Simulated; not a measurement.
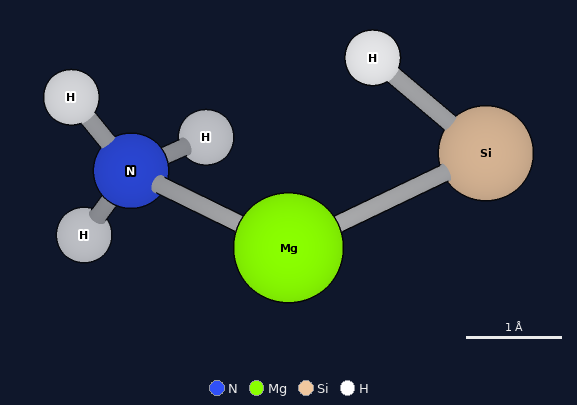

*The structure as given in the input (ball-and-stick view, seen at a tilt). Sticks mark near contacts.*

Bond lengths as drawn: H–N 1.02 to 1.03 Å, H–Si 1.59 Å, Mg–N 2.29 Å and Mg–Si 2.47 Å.

## Run report: MgSiNH4 (charge −1), single-point calculation

The run: single-point calculation of MgSiNH4, charge −1. Method and program: RKS PBE0-D4/def2-TZVPPD.

The geometry comes from this level: PBE0-D4/def2-TZVPD.

The input
```yaml
crystal:
  periodic: [false, false, false]
  atoms:
    - {symbol: N, position_ang: [-1.481325, 0.077401, -0.873425]}
    - {symbol: Mg, position_ang: [-0.795707, -0.606654, 1.202693]}
    - {symbol: Si, position_ang: [1.659409, -0.767394, 1.032793]}
    - {symbol: H, position_ang: [-2.046957, -0.575571, -1.407549]}
    - {symbol: H, position_ang: [-1.731187, 1.026152, -1.145223]}
    - {symbol: H, position_ang: [1.002534, 0.603095, 0.565084]}
    - {symbol: H, position_ang: [-0.499036, -0.095478, -1.127547]}
basis:
  gaussian: {orbitals: "def2-TZVPPD.json"}
total_charge: -1
hamiltonian: {xc: pbe0, dispersion: d4}
output: {orbitals: {seedname: orbitals}}
```

Run on 2 threads of Arm Neoverse V2, 95 GiB of memory available, shared host.

Launch command:
```bash
dft run in.yaml --threads 2 --pin off --events-out ev --progress --plain --max-ram 4352MiB
```

The program's output
```
Functional definition: PBE0
  name "PBE0"
  cite "Adamo & Barone, J. Chem. Phys. 110, 6158 (1999) doi:10.1063/1.478522"
  cite "Perdew, Burke & Ernzerhof, Phys. Rev. Lett. 77, 3865 (1996) doi:10.1103/PhysRevLett.77.3865"
  parent pbe
  parameter a = 0.25
  parameter kappa = 0.804
  parameter beta = 0.06672455060314922
  exchange = (1 - a)*pbe_x(kappa = kappa, mu = beta*pi^2/3) + a*exact_x
  correlation = pbe_c(beta = beta)
1045 factors; their error is unknown
mean field evaluation 1: about -14863.9392 eV, gradient 3.1e1 eV
mean field evaluation 2: about -14825.2745 eV, gradient 7.4e1 eV
mean field evaluation 4: about -14868.4243 eV, gradient 1.0e1 eV
mean field evaluation 8: about -14868.8068 eV, gradient 8.0e-2 eV
mean field evaluation 16: about -14868.8672 eV, gradient 9.0e-4 eV
mean field evaluation 32: about -14868.8430 eV, gradient 5.8e-1 eV
mean field -14868.86719031 eV, -546.4207907638 hartree, gradient 3.5e-5 eV, S^2 0.000000; 3 other end points of the search recorded, 0 dependent functions left out
reference -14868.86722460 eV, -546.4207920238 hartree; 19, 19 occupied and 169, 169 virtual orbitals, 1045 factors
Total energy: -14868.99021746 eV, -546.4253119281 hartree
```

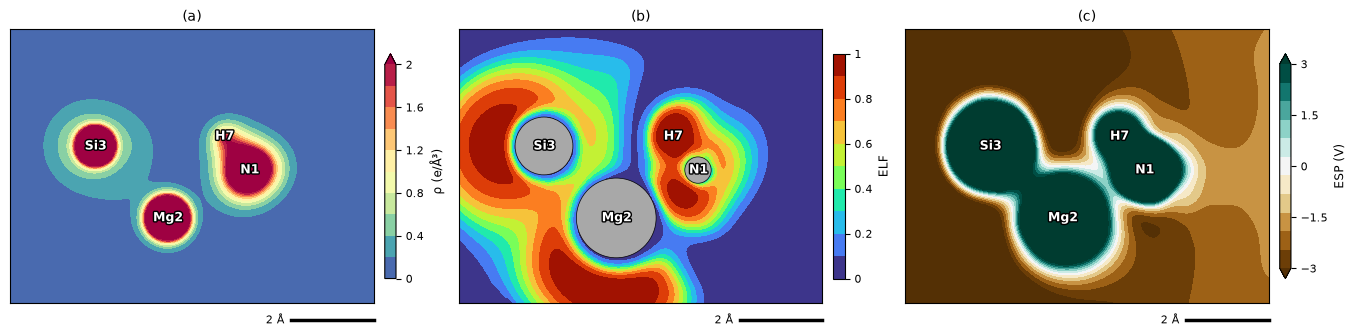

*(a) electron density; (b) ELF; (c) electrostatic potential on the plane of atoms N1, Mg2 and Si3. Grey discs, where drawn, cover atomic cores.*

The section cuts through N, Mg, Si and H sites. Mg–Si (2.47 Å): ρ at the midpoint is about 0.26 e/Å³; the ELF peaks at about 0.55 in the valence shell of Si, 1.1 Å from its nucleus, and is about 0.55 at the midpoint.

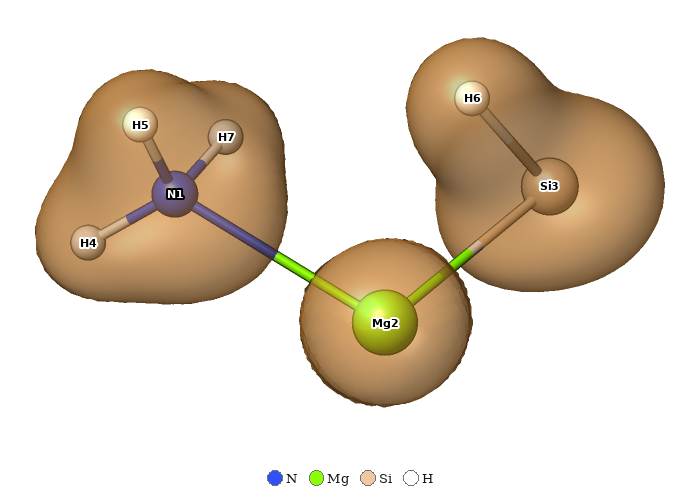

*Isosurface of the electron density at 0.3 e/Å³ (orange), seen at a tilt.*

At this value the surface falls into three separate pieces. It is pinched off along the Mg–N (2.29 Å) and Mg–Si (2.47 Å) contacts. On the grid the lowest density along these lines, outside the cores, is 0.2 e/Å³ (Mg–N, 2.29 Å), 0.22 e/Å³ (Mg–Si, 2.47 Å), 2.3 e/Å³ (N–H, 1.02 Å) and 0.62 e/Å³ (Si–H, 1.59 Å).

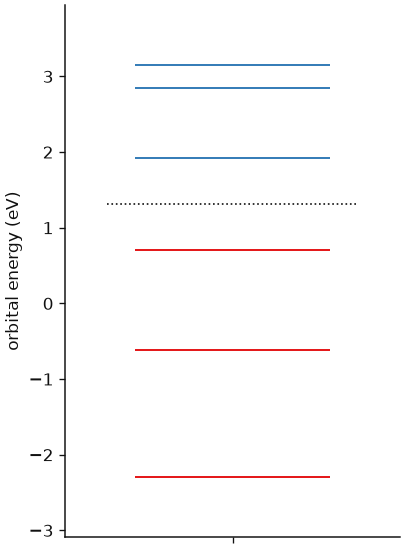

*Orbital energies near the frontier; the dotted line parts filled from empty levels, and levels within 0.02 eV of each other stand side by side.*

Highest filled 0.70 eV, lowest empty 1.92 eV, 1.22 eV apart.

Key numbers

- outcome: converged
- total energy: −14868.9902 eV
- mean-field energy: −14868.8672 eV
- dispersion energy: −0.1230 eV
- SCF solution under orbital rotations: stable
- HOMO: 0.70 eV
- LUMO: 1.92 eV
- wall time: 5.5 s (CPU time 10 s)
- peak memory: 0.41 GiB

Remarks

The highest filled orbital lies above zero: either the extra electron isn't bound at this level, or the self-interaction error of the functional lifts the level.
